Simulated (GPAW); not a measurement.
# AlP (F-43m): refractive index against wavelength

The refractive index of AlP (F-43m) below the direct gap (3.34 eV on the mesh) is read from one computed spectrum, n = √(Re ε).

It takes space group F-43m (No. 216, cubic). The conventional cell has a = 5.451 Å, b = 5.451 Å, c = 5.451 Å, α = 90.00°, β = 90.00°, γ = 90.00°. Around P on site c lie 4 Al at 2.36 Å. Al on site a is surrounded by 4 P at 2.36 Å.

Method: GPAW 26.7.0, PBE, RPA, k-mesh 13×13×13, local fields up to 70 eV, Lorentzian half width 0.12 eV.

Launch of the response step: `OMP_NUM_THREADS=1 python df.py`. The run took 76 s, its band step included, on 1 thread of Arm Neoverse V1, with other jobs on the host.

| wavelength (nm) | photon energy E (eV) | n |
| --- | --- | --- |
| 1550 | 0.800 | 2.7627 |
| 1310 | 0.946 | 2.7754 |
| 1064 | 1.165 | 2.7992 |
| 850 | 1.459 | 2.8409 |
| 700 | 1.771 | 2.9000 |
| 633 | 1.959 | 2.9443 |
| 532 | 2.331 | ? |

In the single-oscillator model n² − 1 = E₀E_d/(E₀² − E²), so 1/(n² − 1) = E₀/E_d − E²/(E₀E_d) is linear in E².

Working, on the rows shown:

| x = E² (eV²) | y = 1/(n² − 1) |
| --- | --- |
| 0.639837 | 0.150772 |
| 0.895757 | 0.14919 |
| 1.35784 | 0.146295 |
| 2.12762 | 0.141428 |
| 3.13716 | 0.134953 |
| 3.83641 | 0.130397 |

Means: x̄ = 1.9991, ȳ = 0.14217. Σ(x − x̄)(y − ȳ) = -0.05202, Σ(x − x̄)² = 8.164. Slope = -0.05202 / 8.164 = -0.006373; intercept = ȳ − slope · x̄ = 0.15491. Turned back into n, the line misses the rows shown by at most 0.00067.

Question: Fill in the last column of the withheld row.

Answer: At x = 5.4314 the line gives y = 0.1203, that is 3.0516. The run gave 3.0583, so the extrapolation is off by 0.0067, 2 % of the range in the table.

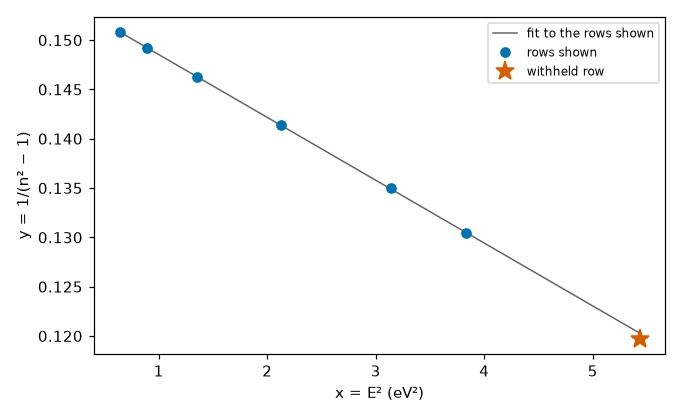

Refitted with all rows, the slope is -0.006467 and the intercept 0.15506. These give E₀ = √(intercept/−slope) = 4.90 eV and E_d = E₀/intercept = 31.6 eV; E₀ is 1.5 times the direct gap. The electronic limit at long wavelengths, without lattice vibrations, is n = √(1 + 1/intercept) = 2.729. The cell comes from an older database entry, whose edges can be off by a per cent or so. Excitons are left out; PBE gaps are as a rule too small. The values come from a sum over the points of one k-mesh and carry its error, which grows as the direct gap shrinks.
